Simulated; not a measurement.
# BSiNH+ (singlet): one geometry, many settings

What do other methods and options give for BSiNH+ (singlet) at this geometry, and how long do they take?

Method: the settings change from run to run; program: unnamed code, Gaussian basis.

19 further runs of the same task are left out: 6 that didn't finish, 13 set aside as unsound or not needed.

## 1. The geometry

The geometry is a PBE0/def2-TZVP stationary point (not a proven minimum) of the parent state, kept for this charge and spin.

4 atoms, charge 1, spin multiplicity 1.

Atoms are counted from 1 here; the program's logs count them from 0.

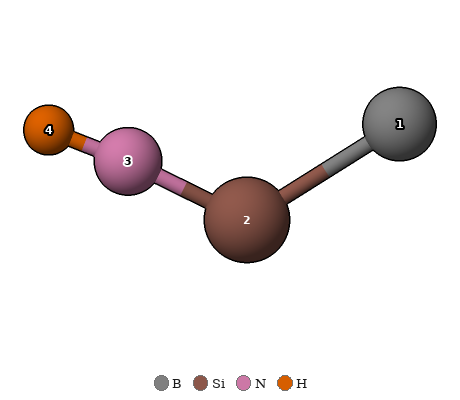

The geometry (boron grey, silicon brown, nitrogen pink, hydrogen orange); atoms are numbered from 1 in the order of the file.

## 2. MP2 on RHF/def2-SVP

Input file in.yaml:

```yaml
crystal:
  periodic: [false, false, false]
  atoms:
    - {symbol: B, position_ang: [0.000000, -0.556516, 1.882798]}
    - {symbol: Si, position_ang: [0.000000, 0.426125, 0.012979]}
    - {symbol: N, position_ang: [0.000000, -0.366966, -1.319729]}
    - {symbol: H, position_ang: [0.000000, -0.805058, -2.216804]}
basis:
  gaussian: {orbitals: def2-SVP}
total_charge: 1
magnetization: {spin_polarized: false}
correlation: {method: mp2, electrons: valence}
accuracy: high
```

Started as:

```
$ dft run in.yaml --threads 1 --pin off --events-out ev --progress --plain --max-ram 2393MiB
```

Log:

```text
Functional definition: HF
  name "HF"
  cite "Fock, Z. Phys. 61, 126 (1930) doi:10.1007/BF01340294"
  parent pbe
  exchange = exact_x
  correlation = 0
1012 factors; integrals over basis functions are off by at most 3.2e-9 eV
mean field evaluation 1: about -10000.8973 eV, gradient 6.8e1 eV
mean field evaluation 2: about -10000.9033 eV, gradient 6.8e1 eV
mean field evaluation 4: about -10012.4314 eV, gradient 1.4e1 eV
mean field evaluation 8: about -10013.9180 eV, gradient 2.6e-1 eV
mean field evaluation 16: about -9989.5685 eV, gradient 4.4e1 eV
mean field evaluation 32: about -10008.5237 eV, gradient 1.4e0 eV
mean field evaluation 64: about -10007.6326 eV, gradient 1.6e1 eV
mean field -10013.91966135 eV, -368.0047598760 hartree, gradient 4.0e-8 eV, S^2 0.000000; 5 other end points of the search recorded, 0 dependent functions left out; unrestricted orbitals would lower it
mean field evaluation 96: about -10014.7031 eV, gradient 1.2e0 eV
7 core orbitals not correlated: weight in the atoms' cores, before any rotation towards them, 1.000 or more for the frozen orbitals, at most 0.000 for the correlated occupied ones
reference -10013.91966135 eV, -368.0047598760 hartree; 6, 6 occupied and 38, 38 virtual orbitals, 1012 factors
second order -8.61490770 eV of doubles, -0.00000000 eV of singles
Total energy: -10022.53456904 eV, -368.3213518944 hartree
```

Wall time 0.84 s (1 thread of Intel Xeon 6975P-C, shared host).

## 3. HF/STO-3G

Changes to in.yaml since step 2:

```diff
@@ -8,6 +8,7 @@
 basis:
-  gaussian: {orbitals: def2-SVP}
+  gaussian: {orbitals: STO-3G}
 total_charge: 1
 magnetization: {spin_polarized: false}
-correlation: {method: mp2, electrons: valence}
-accuracy: high
+hamiltonian: {xc: hf}
+scf: {lower_state_search: light}
+output: {forces: true, orbitals: {seedname: orbitals}}
```

Launched as before.

Log (excerpt; [...] marks lines left out):

```text
Functional definition: HF
  name "HF"
  cite "Fock, Z. Phys. 61, 126 (1930) doi:10.1007/BF01340294"
  parent pbe
[...]
235 factors; integrals over basis functions are off by at most 3.5e-5 eV
[...]
mean field -9901.03464594 eV, -363.8563120760 hartree, gradient 5.3e-5 eV, S^2 0.000000; 0 other end points of the search recorded, 0 dependent functions left out
[...]
reference -9901.03464594 eV, -363.8563120760 hartree; 13, 13 occupied and 7, 7 virtual orbitals, 235 factors
Total energy: -9901.03464594 eV, -363.8563120760 hartree
Atom 0 at     0.000000    -0.556516     1.882798 Å, force     0.000000    -0.741210     1.618608 eV/Å
Atom 1 at     0.000000     0.426125     0.012979 Å, force    -0.000000    -1.518058    -5.810737 eV/Å
Atom 2 at     0.000000    -0.366966    -1.319729 Å, force    -0.000000     2.480078     5.827569 eV/Å
Atom 3 at     0.000000    -0.805058    -2.216804 Å, force     0.000000    -0.220810    -1.635440 eV/Å
Dipole moment:    -0.000000     0.033332     0.569237 e Å
```

It took 0.12 s on 1 thread of Intel Xeon 6975P-C, shared host.

## 4. CCSD(T) on RHF/cc-pVDZ

Changes to in.yaml since step 3:

```diff
@@ -8,7 +8,6 @@
 basis:
-  gaussian: {orbitals: STO-3G}
+  gaussian: {orbitals: cc-pVDZ}
 total_charge: 1
 magnetization: {spin_polarized: false}
-hamiltonian: {xc: hf}
-scf: {lower_state_search: light}
-output: {forces: true, orbitals: {seedname: orbitals}}
+correlation: {method: ccsd_t, electrons: outside_noble_gas}
+scf: {lower_state_search: off}
```

The command is unchanged.

Log (excerpt; [...] marks lines left out):

```text
Functional definition: HF
  name "HF"
  cite "Fock, Z. Phys. 61, 126 (1930) doi:10.1007/BF01340294"
  parent pbe
[...]
498 factors; integrals over basis functions are off by at most 1.0e-3 eV
[...]
mean field -10018.49165470 eV, -368.1727775327 hartree, gradient 4.5e-6 eV, S^2 0.000000; 0 other end points of the search recorded, 0 dependent functions left out
7 core orbitals not correlated: weight in the atoms' cores, before any rotation towards them, 1.000 or more for the frozen orbitals, at most 0.000 for the correlated occupied ones
reference -10018.49165470 eV, -368.1727775327 hartree; 6, 6 occupied and 38, 38 virtual orbitals, 498 factors
second order -8.65581974 eV of doubles, -0.00000000 eV of singles
cycle   1  -8.67075368 eV  change   -1.5e-2 eV  update   1.7e-1
[...]
cycle  15  -9.47850772 eV  change   -1.0e-5 eV  update   3.8e-6
perturbative correction -0.55711022 eV, -0.0204734230 hartree
Total energy: -10028.52727265 eV, -368.5415796898 hartree
Checks for a lower state left out: stability, starts, cluster_reference, orbital_swaps, neighbouring_geometries, increment
```

Wall time 0.45 s (1 thread of Intel Xeon 6975P-C, shared host).

From the report: correlation -10.0356 eV; T1 0.036; largest double amplitude 0.14.

## 5. CCSD(T) on RHF/def2-SVPD

Changes to in.yaml since step 4:

```diff
@@ -8,3 +8,3 @@
 basis:
-  gaussian: {orbitals: cc-pVDZ}
+  gaussian: {orbitals: def2-SVPD}
 total_charge: 1
@@ -12,2 +12 @@
 correlation: {method: ccsd_t, electrons: outside_noble_gas}
-scf: {lower_state_search: off}
```

Launched as before.

Log (excerpt; [...] marks lines left out):

```text
Functional definition: HF
  name "HF"
  cite "Fock, Z. Phys. 61, 126 (1930) doi:10.1007/BF01340294"
  parent pbe
[...]
702 factors; integrals over basis functions are off by at most 1.2e-3 eV
[...]
mean field -10014.07339014 eV, -368.0104093049 hartree, gradient 3.3e-6 eV, S^2 0.000000; 6 other end points of the search recorded, 0 dependent functions left out; unrestricted orbitals would lower it
determinant -10014.07339014 eV, -368.0104093049 hartree, with singles and doubles -10023.82907994 eV, -368.3689242925 hartree
determinant -10008.71761240 eV, -367.8135881031 hartree, with singles and doubles -10018.24265014 eV, -368.1636267840 hartree
7 core orbitals not correlated: weight in the atoms' cores, before any rotation towards them, 1.000 or more for the frozen orbitals, at most 0.000 for the correlated occupied ones
reference -10014.07339014 eV, -368.0104093049 hartree; 6, 6 occupied and 59, 59 virtual orbitals, 702 factors
second order -8.92616346 eV of doubles, -0.00000000 eV of singles
cycle   1  -9.72990261 eV  change   -9.8e-2 eV  update   2.0e-2
[...]
cycle  11  -9.74450857 eV  change    6.6e-6 eV  update   7.6e-6
perturbative correction -0.59654058 eV, -0.0219224620 hartree
Total energy: -10024.41443929 eV, -368.3904358517 hartree
```

It took 2.7 s on 1 thread of Intel Xeon 6975P-C, shared host.

From the report: correlation -10.3410 eV; T1 0.036; largest double amplitude 0.14.

## 6. CISD/6-31G*

Changes to in.yaml since step 5:

```diff
@@ -8,5 +8,5 @@
 basis:
-  gaussian: {orbitals: def2-SVPD}
+  gaussian: {orbitals: "6-31G*"}
 total_charge: 1
-magnetization: {spin_polarized: false}
-correlation: {method: ccsd_t, electrons: outside_noble_gas}
+hamiltonian: {pseudopotentials: {relativity: scalar}}
+correlation: {active_space: {ras: {orbitals: [6, 0, 38], electrons: 12, max_holes: 2, max_particles: 2}, fixed_orbitals: true}}
```

Launched as before.

Log:

```text
Functional definition: HF
  name "HF"
  cite "Fock, Z. Phys. 61, 126 (1930) doi:10.1007/BF01340294"
  parent pbe
  exchange = exact_x
  correlation = 0
475 factors; integrals over basis functions are off by at most 7.9e-4 eV
mean field evaluation 1: about -10020.1174 eV, gradient 7.0e1 eV
mean field evaluation 2: about -10020.1273 eV, gradient 7.0e1 eV
mean field evaluation 4: about -10031.9492 eV, gradient 1.5e1 eV
mean field evaluation 8: about -10033.6560 eV, gradient 2.6e-1 eV
mean field evaluation 16: about -10021.9691 eV, gradient 1.2e1 eV
mean field evaluation 32: about -10027.8808 eV, gradient 1.9e-6 eV
mean field evaluation 64: about -10031.1085 eV, gradient 1.2e1 eV
mean field evaluation 96: about -10033.6322 eV, gradient 1.2e0 eV
mean field -10033.65686245 eV, -368.7300886382 hartree, gradient 4.6e-6 eV, S^2 0.000000; 5 other end points of the search recorded, 0 dependent functions left out
reference -10033.65686245 eV, -368.7300886382 hartree; 13, 13 occupied and 38, 38 virtual orbitals, 475 factors
state -10041.81332896 eV, -369.0298332537 hartree
Total energy: -10041.81332896 eV, -369.0298332537 hartree
Relativity: scalar
```

Run time: 1.2 s. Hardware: 1 thread of Intel Xeon 6975P-C, shared host.

From the report: 39,423 determinants.

## 7. MP2 on RHF/cc-pVDZ

Input file in.yaml:

```yaml
crystal:
  periodic: [false, false, false]
  atoms:
    - {symbol: B, position_ang: [0.000000, -0.556516, 1.882798]}
    - {symbol: Si, position_ang: [0.000000, 0.426125, 0.012979]}
    - {symbol: N, position_ang: [0.000000, -0.366966, -1.319729]}
    - {symbol: H, position_ang: [0.000000, -0.805058, -2.216804]}
basis:
  gaussian: {orbitals: cc-pVDZ}
total_charge: 1
magnetization: {spin_polarized: false}
correlation: {method: mp2, electrons: valence}
scf: {lower_state_search: full}
```

Same command.

Log (excerpt; [...] marks lines left out):

```text
Functional definition: HF
  name "HF"
  cite "Fock, Z. Phys. 61, 126 (1930) doi:10.1007/BF01340294"
  parent pbe
[...]
498 factors; integrals over basis functions are off by at most 1.0e-3 eV
[...]
mean field -10018.49165470 eV, -368.1727775327 hartree, gradient 4.5e-6 eV, S^2 0.000000; 4 other end points of the search recorded, 0 dependent functions left out; unrestricted orbitals would lower it
7 core orbitals not correlated: weight in the atoms' cores, before any rotation towards them, 1.000 or more for the frozen orbitals, at most 0.000 for the correlated occupied ones
reference -10018.49165470 eV, -368.1727775327 hartree; 6, 6 occupied and 38, 38 virtual orbitals, 498 factors
second order -8.65581974 eV of doubles, -0.00000000 eV of singles
Total energy: -10027.14747444 eV, -368.4908730410 hartree
```

Wall time 0.54 s (1 thread of Intel Xeon 6975P-C, shared host).

## 8. CISD/cc-pVDZ

Changes to in.yaml since step 7:

```diff
@@ -10,4 +10,2 @@
 total_charge: 1
-magnetization: {spin_polarized: false}
-correlation: {method: mp2, electrons: valence}
-scf: {lower_state_search: full}
+correlation: {active_space: {ras: {orbitals: [13, 0, 38], electrons: 26, max_holes: 2, max_particles: 2}, fixed_orbitals: true}}
```

Launched as before.

Log:

```text
Functional definition: HF
  name "HF"
  cite "Fock, Z. Phys. 61, 126 (1930) doi:10.1007/BF01340294"
  parent pbe
  exchange = exact_x
  correlation = 0
498 factors; integrals over basis functions are off by at most 1.0e-3 eV
mean field evaluation 1: about -10005.3542 eV, gradient 6.9e1 eV
mean field evaluation 2: about -10005.3567 eV, gradient 6.9e1 eV
mean field evaluation 4: about -10017.0505 eV, gradient 1.4e1 eV
mean field evaluation 8: about -10018.4902 eV, gradient 2.6e-1 eV
mean field evaluation 16: about -10006.8885 eV, gradient 1.2e1 eV
mean field evaluation 32: about -10012.8188 eV, gradient 3.5e-4 eV
mean field evaluation 64: about -10009.4932 eV, gradient 1.2e1 eV
mean field -10018.49165470 eV, -368.1727775327 hartree, gradient 4.5e-6 eV, S^2 0.000000; 4 other end points of the search recorded, 0 dependent functions left out
reference -10018.49165470 eV, -368.1727775327 hartree; 13, 13 occupied and 38, 38 virtual orbitals, 498 factors
state -10026.98692258 eV, -368.4849728690 hartree
Total energy: -10026.98692258 eV, -368.4849728690 hartree
```

It took 7.5 s on 1 thread of Intel Xeon 6975P-C, shared host; peak memory 0.26 GiB.

From the report: 188,097 determinants.

## 9. MP2 on RHF/6-31++G**

Changes to in.yaml since step 8:

```diff
@@ -8,4 +8,7 @@
 basis:
-  gaussian: {orbitals: cc-pVDZ}
+  gaussian: {orbitals: "6-31++G**"}
 total_charge: 1
-correlation: {active_space: {ras: {orbitals: [13, 0, 38], electrons: 26, max_holes: 2, max_particles: 2}, fixed_orbitals: true}}
+magnetization: {spin_polarized: false}
+correlation: {method: mp2, electrons: valence}
+accuracy: high
+output: {forces: true}
```

Launched as before.

Log (excerpt; [...] marks lines left out):

```text
Functional definition: HF
  name "HF"
  cite "Fock, Z. Phys. 61, 126 (1930) doi:10.1007/BF01340294"
  parent pbe
[...]
1257 factors; integrals over basis functions are off by at most 3.5e-9 eV
[...]
mean field -10018.12066655 eV, -368.1591439696 hartree, gradient 3.8e-8 eV, S^2 0.000000; 5 other end points of the search recorded, 0 dependent functions left out; unrestricted orbitals would lower it
7 core orbitals not correlated: weight in the atoms' cores, before any rotation towards them, 1.000 or more for the frozen orbitals, at most 0.000 for the correlated occupied ones
reference -10018.12066655 eV, -368.1591439696 hartree; 6, 6 occupied and 54, 54 virtual orbitals, 1257 factors
second order -8.69186685 eV of doubles, -0.00000000 eV of singles
[...]
Total energy: -10026.81253340 eV, -368.4785641848 hartree
Atom 0 at     0.000000    -0.556516     1.882798 Å, force    -0.000000    -0.906637     1.329337 eV/Å
Atom 1 at     0.000000     0.426125     0.012979 Å, force     0.000000     1.721649    -0.655762 eV/Å
Atom 2 at     0.000000    -0.366966    -1.319729 Å, force    -0.000000    -0.652688     0.030838 eV/Å
Atom 3 at     0.000000    -0.805058    -2.216804 Å, force     0.000000    -0.162324    -0.704412 eV/Å
Dipole moment:    -0.000000    -0.015818     0.502152 e Å
```

It took 2.7 s on 1 thread of Intel Xeon 6975P-C, shared host.

## 10. NEVPT2(4,4)/6-31G

Changes to in.yaml since step 9:

```diff
@@ -8,7 +8,4 @@
 basis:
-  gaussian: {orbitals: "6-31++G**"}
+  gaussian: {orbitals: 6-31G}
 total_charge: 1
-magnetization: {spin_polarized: false}
-correlation: {method: mp2, electrons: valence}
-accuracy: high
-output: {forces: true}
+correlation: {method: sc_nevpt2, electrons: all, active_space: {window: {electrons: 4, orbitals: 4}, states: [{multiplicity: 1, weights: [0.5, 0.5, 1]}, {multiplicity: 3, weights: [1]}], root: 2}}
```

Launched as before.

Log (excerpt; [...] marks lines left out):

```text
Functional definition: HF
  name "HF"
  cite "Fock, Z. Phys. 61, 126 (1930) doi:10.1007/BF01340294"
  parent pbe
[...]
727 factors; integrals over basis functions are off by at most 9.5e-8 eV
[...]
mean field -10016.31200835 eV, -368.0926770067 hartree, gradient 8.0e-6 eV, S^2 0.000000; 5 other end points of the search recorded, 0 dependent functions left out; unrestricted orbitals would lower it
reference -10016.31200835 eV, -368.0926770067 hartree; 13, 13 occupied and 20, 20 virtual orbitals, 727 factors
state -10017.41301191 eV, -368.1331381414 hartree
state -10015.60809920 eV, -368.0668088225 hartree
state -10014.28339167 eV, -368.0181267188 hartree
state -10017.41301191 eV, -368.1331381414 hartree; corrected -10022.35511131 eV, -368.3147569444 hartree
state -10015.60809920 eV, -368.0668088225 hartree; corrected -10019.66873299 eV, -368.2160343619 hartree
[...]
state -10017.00013886 eV, -368.1179653365 hartree; corrected -10021.80981552 eV, -368.2947176936 hartree
state -10014.89765906 eV, -368.0407006289 hartree; corrected -10019.01644140 eV, -368.1920630881 hartree
state -10014.78417083 eV, -368.0365300135 hartree; corrected -10019.19695484 eV, -368.1986968347 hartree
state -10015.64271499 eV, -368.0680809294 hartree
state -10015.64271499 eV, -368.0680809294 hartree; corrected -10019.97663824 eV, -368.2273496713 hartree
state -10017.41301191 eV, -368.1331381414 hartree; corrected -10022.35511131 eV, -368.3147569444 hartree
state -10015.60809920 eV, -368.0668088225 hartree; corrected -10019.66873299 eV, -368.2160343619 hartree
state -10014.28339167 eV, -368.0181267188 hartree; corrected -10018.83375464 eV, -368.1853494734 hartree
state -10016.91973923 eV, -368.1150107045 hartree; corrected -10021.24824601 eV, -368.2740803948 hartree
the orbitals are reached from a further start. From the first start the search ends at -10015.45859474 eV, -368.0613146349 hartree
Total energy: -10018.83375464 eV, -368.1853494734 hartree
```

Wall time 1.3 s (1 thread of Intel Xeon 6975P-C, shared host).

From the report: 18 determinants; active occupations (of the averaged states) 1.63, 1.22, 0.85, 0.30.

## 11. All runs side by side

| level | correlated | functions | energy (eV) | time |
| --- | --- | --- | --- | --- |
| MP2 on RHF/def2-SVP | valence | 51 | -10022.5346 | 0.84 s |
| HF/STO-3G |  | 20 | -9901.0346 | 0.12 s |
| CCSD(T) on RHF/cc-pVDZ | outside noble gas | 51 | -10028.5273 | 0.45 s |
| CCSD(T) on RHF/def2-SVPD | outside noble gas | 72 | -10024.4144 | 2.7 s |
| CISD/6-31G* (relativity set) | valence | 51 | -10041.8133 | 1.2 s |
| MP2 on RHF/cc-pVDZ | valence | 51 | -10027.1475 | 0.54 s |
| CISD/cc-pVDZ | all | 51 | -10026.9869 | 7.5 s |
| MP2 on RHF/6-31++G** | valence | 67 | -10026.8125 | 2.7 s |
| NEVPT2(4,4)/6-31G (excited root 2 of an average) | all | 33 | -10018.8338 | 1.3 s |

## 12. Summary of results

```
quantity                value
    runs                    9
quickest    HF/STO-3G, 0.12 s
 slowest  CISD/cc-pVDZ, 7.5 s
```

**Reading.** Total energies in different bases, with other cores or another treatment of relativity can't be set against each other. CISD/cc-pVDZ took 63 times as long as HF/STO-3G; the jobs differ in more than the method.
